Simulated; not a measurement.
## One crystal, many levels of theory: SnS2 (layers cut from the bulk crystal)

Which level of theory is worth its cost for the gap of SnS2 (layers cut from the bulk crystal)?

Program: an electronic-structure code. Level of theory: density functionals, hybrids and G0W0, plane waves, PAW. Results are calculated unless marked as measured.

### Step 1. Set-up

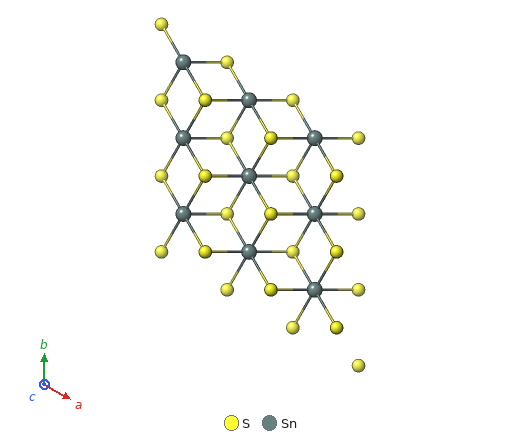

Start, viewed from above; sulfur yellow, tin teal. 3×3×1 cells are drawn. Bonds to atoms that aren't drawn are left out. Some periodic images of atoms are drawn too.

The cell holds 3 atoms: 2 S and 1 Sn. Its edges and angles: a = 3.667 Å, b = 3.667 Å, c = 29.100 Å, α = 90.0°, β = 90.0°, γ = 120.0°. It derives from SnS2. Vacuum lies along c.

The structure was relaxed with PBE-D3(BJ). At the settings of the band run the largest force is still 0.07 eV/Å. The runs that relaxed it are not among those shown. The Coulomb interaction is cut off across the vacuum.

### Step 2. PBE on the 6×6×1 mesh

Levels along a band path, at the cheap level, show where the edges lie and whether the meshes to come will hold them.

This step: DFT, PBE, plane waves, PAW; PAW set soft_1.

input.yaml

```yaml
crystal:
  lattice:
    - [3.6673868508, 0.0, 0.0]
    - [-1.8336934254, 3.1760501783, 0.0]
    - [0.0, 0.0, 29.1]
  atoms:
    - { symbol: S, position: [0.0, 0.0, 0.4490439203] }
    - { symbol: Sn, position: [0.3333333333, 0.6666666667, 0.5] }
    - { symbol: S, position: [0.6666666667, 0.3333333333, 0.5509560797] }
  periodic: [true, true, false]
kpoints:
  mp_grid: { grid: [6, 6, 1] }
  band_path:
    path:
      - [0, 0, 0]
      - [0.5, 0, 0]
      - [0.3333333333333, 0.3333333333333, 0]
      - [0, 0, 0]
    npoints: 10
hamiltonian:
  xc: pbe
  pseudopotentials: { kind: paw, paw: { folder: soft_1 } }
scf:
  occupations: { method: fermi_dirac, width: 0.02 }
  n_extra_bands: 5
output:
  eigenvalues: true
  forces: true
  stress: true
  write_density: true
  write_potential: true
  elf: true
  volumetric_format: npy
```

The run is started by

```console
$ dft run input.yaml --threads 4 --pin off --max-ram 17510MiB --backend cpu --events-out ev --progress --plain --runs-dir out
```

Numbers of over 12 decimals in the logs are rounded to 6 here.

Log:

```text
scf.n_extra_bands = 5 over 13 filled bands (N_el = 26.0): the run solves 18 bands
Engine: dft, aarch64-unknown-linux-gnu
Pseudopotentials: kind: paw
Pseudopotential: S, paw, valence charge 6, recommended cutoff 420 eV (normal), soft_1/S.paw
Pseudopotential: Sn, paw, valence charge 14, recommended cutoff 420 eV (normal), soft_1/Sn.paw
Functional definition: PBE
  parameter kappa = 0.804
  parameter beta = 0.066725
  exchange = pbe_x(kappa = kappa, mu = beta*pi^2/3)
  correlation = pbe_c(beta = beta)
Crystal: 3 atoms, lattice volume = 338.951 Å³
Basis set: ecut = 420 eV, 6577 PW (Γ), exchange–correlation on 50×50×400 points (8 copies of the dense FFT grid, shifted against one another)
Bands: 18, of which v1, the nominal top of the filled ones, is band 13 counted from 1 (12 counted from 0)
Symmetry: 12 space group operations
Space group: P-3m1 (ITA 164), of the structure as read, at distance tolerance 7.0e-5 Å
k-points: 7 of 36
Non-local potential: S, projectors of the file, l = 0: 2, l = 1: 2, l = 2: 1
Non-local potential: Sn, projectors of the file, l = 0: 2, l = 1: 2, l = 2: 2, l = 3: 1
PAW form: soft (Blöchl's): semilocal exchange-correlation on the pseudo side does not see the compensation charge
PAW one-centre angular grid: S, 110 points (default); XC on 64 Gauss nodes
PAW one-centre angular grid: Sn, 590 points (default); XC on 64 Gauss nodes
Initial density: superposition of atomic densities (neutral atoms: chi_scale 0, normalization atom)
Initial wavefunctions: pseudopotential atomic-orbital guess
Functional: x = pbe(κ = 0.804, μ = 0.219515), c = pbe(β = 0.066725)
SCF iter   1: F=—  HF=-7830.067916 eV  |F-HF|=—  |Δ(HF+E_count)|=         —  Δρ=1.83e-2  dr2=1.80e0  ethr=3.10e-3  ⟨swp⟩=16.6  Hψ=1340  notcnv=0
preconditioner: auto → none  [insulator: Δε(μ)=2.060 eV  Ē_g=16.015 eV  σ=0.020 eV  W_gap=1.00  n_scr=16 (ndim 8)  ℏωp=10.3 eV  f_vac=0.760  D(μ)=0.00/eV (n_scr^D=0)  ε∞_Penn≈1.4]
SCF iter   2: F=—  HF=-7829.627146 eV  |F-HF|=—  |Δ(HF+E_count)|=   4.41e-1  Δρ=8.56e-3  dr2=3.88e-1  ethr=3.10e-3  ⟨swp⟩=4.9  Hψ=406  notcnv=0  defer=7
SCF iter   3: F=—  HF=-7829.549607 eV  |F-HF|=—  |Δ(HF+E_count)|=   7.75e-2  Δρ=4.36e-3  dr2=6.63e-2  ethr=1.49e-3  ⟨swp⟩=4.6  Hψ=292  notcnv=0  defer=7
SCF iter   4: F=—  HF=-7829.543340 eV  |F-HF|=—  |Δ(HF+E_count)|=   6.27e-3  Δρ=1.81e-3  dr2=7.63e-3  ethr=2.55e-4  ⟨swp⟩=3.9  Hψ=279  notcnv=0  defer=7
SCF iter   5: F=—  HF=-7829.543435 eV  |F-HF|=—  |Δ(HF+E_count)|=   9.57e-5  Δρ=3.28e-4  dr2=2.52e-4  ethr=2.94e-5  ⟨swp⟩=3.6  Hψ=240  notcnv=0  defer=7
SCF iter   6: F=—  HF=-7829.543549 eV  |F-HF|=—  |Δ(HF+E_count)|=   1.14e-4  Δρ=6.73e-5  dr2=1.19e-5  ethr=9.71e-7  ⟨swp⟩=2.4  Hψ=227  notcnv=0  defer=7
SCF iter   7: F=—  HF=-7829.543555 eV  |F-HF|=—  |Δ(HF+E_count)|=   6.02e-6  Δρ=3.91e-5  dr2=4.80e-6  ethr=4.56e-8  ⟨swp⟩=3.4  Hψ=283  notcnv=0  defer=7
SCF iter   8: F=—  HF=-7829.543553 eV  |F-HF|=—  |Δ(HF+E_count)|=   2.37e-6  Δρ=1.94e-5  dr2=1.18e-6  ethr=1.85e-8  ⟨swp⟩=2.1  Hψ=182  notcnv=0  defer=7
SCF iter   9: F=-7829.543552 eV  HF=-7829.543552 eV  |F-HF|=5.66e-8  |Δ(HF+E_count)|=   6.66e-7  Δρ=4.11e-6  dr2=4.23e-8  ethr=3.85e-10  ⟨swp⟩=25.6  Hψ=1555  notcnv=0
SCF 1 converged in 9 iterations: F = -7829.543552 eV  dr2 = 4.23e-8
[...]
NSCF: frozen V_eff on 31 k-points
SCF converged after 9 iterations
Free energy (F): -7829.543552 eV
Harris-Foulkes:  -7829.543552 eV  (|F-HF|=5.66e-8)
Internal energy: -7829.543552 eV  (E = F + TS)
E sigma→0 (E₀):  -7829.543552 eV
Fermi energy:    -5.976818 eV
--- Per-component energies (eV) ---
  E_band       = -458.771048
  E_kinetic    = 378.595072
  E_local      = -32648.021083  (includes V_loc(G=0)·N_el)
  E_nonlocal   = 214.303981
  E_hartree    = 16093.296452
  E_xc         = -302.097809
  E_vxc        = -243.752362  (∫ρ·V_xc dr)
  E_paw        = -5589.119367  (= ΣΔE_a)
  E_vpaw       = -346.501094  (= ΣTr[D̂ρ^β])
  E_aug_tail   = 0.000294  (compensation charges beyond the density's cutoff)
  E_ewald      = 14023.498908
  E_smearing   = -0.000000  (= −TS)
  E_closure    = -0.000000  (closes the sum)
  Σ components = -7829.543552   (vs F -7829.543552, Δ=0.00e0)
--- Forces (eV/Å), atoms counted from 1 ---
  atom   1  S     -0.00000000    -0.00000000    -0.07258243
  atom   2  Sn     0.00000000     0.00000000     0.00000000
  atom   3  S      0.00000000     0.00000000     0.07258243
  max |Σ_I F_I| component: 1.85e-17 eV/Å
--- 2D stress c σ (N/m, compression-positive) ---
        1.000147       0.000000       0.000000
        0.000000       1.000147       0.000000
        0.000000       0.000000       0.000000
  P = ½ c Tr σ = 1.0001 N/m
--- Band table (eV; the first three rows and the last of 7) ---
  k-point 0: bands = [... 9 lower, -7.2362, -7.2362, -6.8593, -6.8593, -4.3454, -2.9139, -1.3097, -1.3097, ... 1 higher]
  k-point 1: bands = [... 9 lower, -7.8818, -7.8325, -7.4893, -6.7719, -3.8240, -2.0775, -1.1119 (-1.1119°), -0.7350, ... 1 higher]
  k-point 2: bands = [... 9 lower, -8.7770, -8.6648, -7.2877, -6.9272, -4.6850, -1.8252, -0.5615, -0.1601, ... 1 higher]
  k-point 6: bands = [... 9 lower, -10.2938, -9.8851, -7.4114, -7.4114, -4.1058, -0.6364, -0.6364, 0.7746, ... 1 higher]
  ° read free of the cell's end (the report's vacuum.weakly_bound_levels)
```

It took 2.6 s on 4 threads of Arm Neoverse V1, shared host; peak memory 0.57 GiB; 9.3 s of CPU time.

Numbers from this step:

- filled bands: 13
- gap: 1.572 eV
- valence top at: k = (0.150, 0.000, 0.000)
- conduction bottom at: M
- least direct gap: 1.831 eV
- cell height: 29.10 Å
- thickness between outer atoms: 2.966 Å
- ionisation potential (top face): 6.767 eV
- electron affinity (top face): 5.196 eV

The gap is indirect, with the least direct gap 0.26 eV higher.

### Step 3. PBE+SOC on the 6×6×1 mesh

The many-body steps leave out spin-orbit coupling, so its effect is taken from a two-component run, with twice the bands.

This step: DFT, PBE with spin-orbit coupling, plane waves, PAW; PAW set soft_1.

input.yaml

```yaml
crystal:
  lattice:
    - [3.6673868508, 0.0, 0.0]
    - [-1.8336934254, 3.1760501783, 0.0]
    - [0.0, 0.0, 29.1]
  atoms:
    - { symbol: S, position: [0.0, 0.0, 0.4490439203] }
    - { symbol: Sn, position: [0.3333333333, 0.6666666667, 0.5] }
    - { symbol: S, position: [0.6666666667, 0.3333333333, 0.5509560797] }
  periodic: [true, true, false]
kpoints:
  mp_grid: { grid: [6, 6, 1] }
  band_path:
    path:
      - [0.0, 0.0, 0.0]
      - [0.5, 0.0, 0.0]
      - [0.3333333333, 0.3333333333, 0.0]
      - [0.15, 0.0, 0.0]
    npoints: 1
hamiltonian:
  xc: pbe
  pseudopotentials: { kind: paw_fr, paw: { folder: soft_1 } }
scf:
  occupations: { method: fixed }
  n_extra_bands: 10
magnetization:
  noncollinear: true
  spin_orbit: true
output:
  eigenvalues: true
  forces: true
  stress: true
```

Log:

```text
[...]
non-collinear run that drives no moment, with spin-orbit: no starting moment large enough to seed its density (crystal.atoms[].spin), no starting occupations that ask for one, no magnetisation constraint and no magnetic field, so the semilocal B_xc is pinned to zero
Crystal: 3 atoms, lattice volume = 338.951 Å³
Basis set: ecut = 420 eV, 6577 PW (Γ), exchange–correlation on 50×50×400 points (8 copies of the dense FFT grid, shifted against one another)
Bands: 36, of which v1, the nominal top of the filled ones, is band 26 counted from 1 (25 counted from 0)
Symmetry: 12 space group operations + 12 with time reversal
[...]
k-points: 7 of 36
Projection manifold: j_resolved (fully-relativistic pseudo-atomic orbitals)
[...]
--- Forces (eV/Å), atoms counted from 1 ---
  atom   1  S      0.00000000    -0.00000000    -0.06896772
  atom   2  Sn     0.00000000     0.00000000     0.00000000
  atom   3  S      0.00000000     0.00000000     0.06896772
  max |Σ_I F_I| component: 0.00e0 eV/Å
--- 2D stress c σ (N/m, compression-positive) ---
        0.980496      -0.000000       0.000000
        0.000000       0.980496       0.000000
        0.000000       0.000000       0.000000
  P = ½ c Tr σ = 0.9805 N/m
--- Band table (eV; the first three rows and the last of 7) ---
  k-point 0: bands = [... 22 lower, -6.8803, -6.8803, -6.8341, -6.8341, -4.3397, -4.3397, -2.9524, -2.9524, ... 6 higher]
  k-point 1: bands = [... 22 lower, -7.4842, -7.4842, -6.7691, -6.7691, -3.8211, -3.8211, -2.1208, -2.1208, ... 6 higher]
  k-point 2: bands = [... 22 lower, -7.2875, -7.2875, -6.9240, -6.9240, -4.6813, -4.6813, -1.8461, -1.8461, ... 6 higher]
  k-point 6: bands = [... 22 lower, -7.4154, -7.4154, -7.4046, -7.4046, -4.1011, -4.1011, -0.7566, -0.7566, ... 6 higher]
  ° read free of the cell's end (the report's vacuum.weakly_bound_levels)
[key lines of the parts left out:]
SCF converged after 9 iterations
Magnetization: |M| = 0.0000 μB,  M = (+0.0000, +0.0000, +0.0000) μB
Free energy (F): -7831.690363 eV
Fermi energy:    -6.769083 eV
```

Run time: 8.2 s. Hardware: 4 threads; peak memory 1.1 GiB; 31 s of CPU time.

Numbers from this step:

```
gap                             : 1.575 eV
valence top at                  : k = (0.150, 0.000, 0.000)
conduction bottom at            : M
least direct gap                : 1.833 eV
cell height                     : 29.10 Å
thickness between outer atoms   : 2.966 Å
ionisation potential (top face) : 6.765 eV
electron affinity (top face)    : 5.190 eV
```

The gap is that of PBE.

### Step 4. HSE06 on the 6×6×1 mesh

HSE06 mixes in a quarter of exact exchange at short range. Exchange couples all pairs of k points, which makes a full band path dear, so levels are read on the mesh and at chosen points.

This step: DFT, HSE06, plane waves, PAW; PAW set soft_1.

input.yaml, the sections that differ from step 3:

```yaml
hamiltonian:
  xc: hse06
  pseudopotentials: { kind: paw, paw: { folder: soft_1 } }
scf:
  occupations: { method: fixed }
  n_extra_bands: 5
output:
  eigenvalues: true
  write_density: true
  write_potential: true
  elf: true
  volumetric_format: npy
# crystal, kpoints: as in step 3
# magnetization: removed
```

Log:

```text
[...]
davidson cushion auto → on  (no smearing: the cushion is to keep the highest requested band from converging to the state above it; pin scf.eigensolver.cushion to override)
Crystal: 3 atoms, lattice volume = 338.951 Å³
Basis set: ecut = 420 eV, 6577 PW (Γ)
Bands: 18, of which v1, the nominal top of the filled ones, is band 13 counted from 1 (12 counted from 0)
[... 1 set-up line as in the run before ...]
[...]
k-points: 7 of 36
[...]
k-point 0: bands = [... 9 lower, -7.9246, -7.9246, -7.4911, -7.4911, -4.0571, -2.6166, -0.8694, -0.8694, ... 1 higher]
  k-point 1: bands = [... 9 lower, -8.6251, -8.5447, -8.2429, -7.3962, -3.5077, -1.7256, -0.7179, -0.2366, ... 1 higher]
  k-point 2: bands = [... 9 lower, -9.6305, -9.4828, -8.0292, -7.5687, -4.4483, -1.4542, -0.1909, 0.3944, ... 1 higher]
  k-point 6: bands = [... 9 lower, -11.2764, -10.8164, -8.1406, -8.1406, -3.7985, -0.1800, -0.1800, 1.4254, ... 1 higher]
  the weakly bound empty levels are not read free of the cell's end (exact_exchange)
[key lines of the parts left out:]
Free energy (F): -7834.751711 eV
Fermi energy:    -7.396228 eV
```

Run time: 50 s. Hardware: 4 threads; peak memory 4.2 GiB; 3.1 min of CPU time.

This step gave:

- gap: 2.392 eV
- valence top at: k = (0.150, 0.000, 0.000)
- conduction bottom at: M
- least direct gap: 2.680 eV
- ionisation potential (top face): 7.392 eV
- electron affinity (top face): 5.000 eV

The gap stands +0.82 eV against PBE.

### Step 5. G0W0@PBE, 6×6×1 mesh, 403 empty bands, screening to 65 eV, PAW set soft_1 files

G0W0 replaces the xc potential by the self-energy, built once from these orbitals. Only a window of levels is corrected, while the sums run over the empty bands that the input names. This step takes PAW set soft_1 files.

This step: G0W0 on PBE, plane waves, PAW; PAW set soft_1.

input.yaml

```yaml
crystal:
  lattice:
    - [3.6673868508, 0.0, 0.0]
    - [-1.8336934254, 3.1760501783, 0.0]
    - [0.0, 0.0, 29.1]
  atoms:
    - { symbol: S, position: [0.0, 0.0, 0.4490439203] }
    - { symbol: Sn, position: [0.3333333333, 0.6666666667, 0.5] }
    - { symbol: S, position: [0.6666666667, 0.3333333333, 0.5509560797] }
  periodic: [true, true, false]
kpoints:
  mp_grid: { grid: [6, 6, 1] }
hamiltonian:
  xc: pbe
  pseudopotentials: { kind: paw, paw: { folder: soft_1 } }
scf:
  occupations: { method: fixed }
  convergence: { dr2_threshold: 1.0e-10 }
gw:
  n_empty_bands: 403
  ecut_chi: 65.0
  qp_bands: [v2, c2]
  qp_kpoints: band_edges
  screening: { model: contour_deformation }
```

Log:

```text
[...]
Crystal: 3 atoms, lattice volume = 338.951 Å³
Basis set: ecut = 420 eV, 6577 PW (Γ)
Bands: 17, of which v1, the nominal top of the filled ones, is band 13 counted from 1 (12 counted from 0)
[... 1 set-up line as in the run before ...]
[...]
k-points: 7 of 36
[...]
1    15     -2.0774    -7.8066    -3.7336   -12.2598  0.7753    -1.3480    -1.3577  root
[...]
6    12     -7.4113   -17.7217     2.3163   -14.7849  0.7184    -8.0445    -8.0318  root
     6    13     -7.4113   -17.7217     2.3163   -14.7849  0.7184    -8.0445    -8.0318  root
     6    14     -4.1058   -11.1434    -3.1787   -15.2349  0.7506    -3.1724    -3.1931  root
     6    15     -0.6363    -7.7874    -4.0203   -12.6442  0.7714     0.2227     0.2002  root
[key lines of the parts left out:]
SCF converged after 11 iterations
Free energy (F): -7829.543579 eV
Fermi energy:    -6.771825 eV
```

Elapsed: 1.7 min, on 4 threads; peak memory 2.3 GiB.

This step gave:

| Property | Result |
| --- | --- |
| bands summed | 416 |
| plane waves in the screening matrix | 429 |
| G0W0 gap on the mesh | 2.853 eV |
| k of the valence top | 0, 0.1667, 0 |
| k of the conduction bottom | 0, -0.5, 0 |
| starting gap on the mesh | 1.576 eV |
| least direct G0W0 gap on the computed points | 3.146 eV |

The gap on the mesh goes from 1.58 eV to 2.85 eV, a correction of +1.28 eV. Between the two edge states, bare exchange in place of the xc potential would open the gap by 5.99 eV, and correlation takes back 4.72 eV.

### Step 6. The ladder

Times are wall times on 4 threads of Arm Neoverse V1, shared host, good to a factor of about two. G0W0 rows are gaps on the mesh, lowered by the amount that the mesh misses the start's edges, a rough step that assumes the same correction there, and left as they are where G0W0 moved an edge. Each GW time includes its own self-consistent start, and the row with a band path holds that path's cost.

```tsv
level	mesh	empty bands, cutoff	gap (eV)	least direct gap (eV)	time
PBE	6×6×1	-	1.57	1.83	2.6 s
PBE+SOC	6×6×1	-	1.57	1.83	8.2 s
HSE06	6×6×1	-	2.39	2.68	50 s
G0W0@PBE	6×6×1	403, 65 eV	2.85	-	1.7 min
```

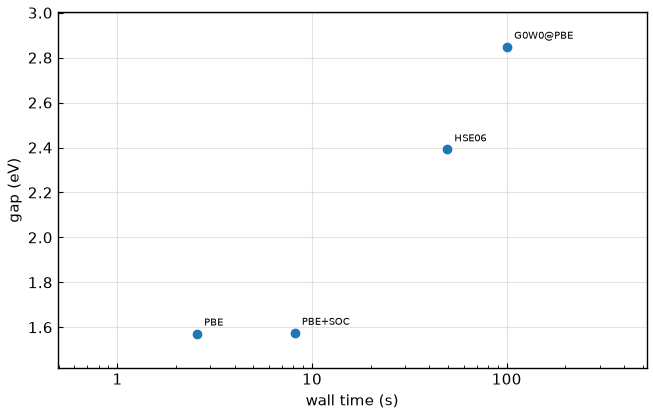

Gap against wall time for each level.

### Step 7. Outcome

| Property | Result |
| --- | --- |
| PBE | 1.57 eV |
| PBE+SOC | 1.57 eV |
| HSE06 | 2.39 eV |
| G0W0@PBE | 2.85 eV (416 bands) |
| how G0W0 is read | gap on the mesh, lowered by the amount that the mesh misses the start's edges, a rough step that assumes the same correction there |
| known limits | not at the basis limit; coarse mesh for a sheet; no spin-orbit coupling |

No functional comes within 0.25 eV of G0W0@PBE. Of the functionals, HSE06 lies nearest G0W0@PBE (−0.46 eV), at 0.49 times its time. Spin-orbit coupling changes the PBE gap by +0.003 eV; only rows marked SOC hold it. Bands and cutoff are finite, so the gap is not at the basis limit. The miss can reach some tenths of an eV and take either sign; the mesh is an error of its own. The mesh in the plane is coarse for a sheet; gap and any exciton binding can still move on denser ones.

[Paths, hosts, dates, memory and timing lines, banners, echoed tables and standing remarks are left out of the program output.]

[Logs are printed without paths, hosts, clocks, repeated set-up lines and the standing remarks that a program may print on its own settings, such as how far it seeks lower states.]

[Runs of the session that timed out or met a known fault of the program may be left out.]

[Cells called generated may have been cut or substituted from an entry of the Crystallography Open Database or the Materials Project.]

[Hosts, paths, dates, database ids (printed as entryN), source tags and the programs' standing remarks are cut or masked in the printed files.]
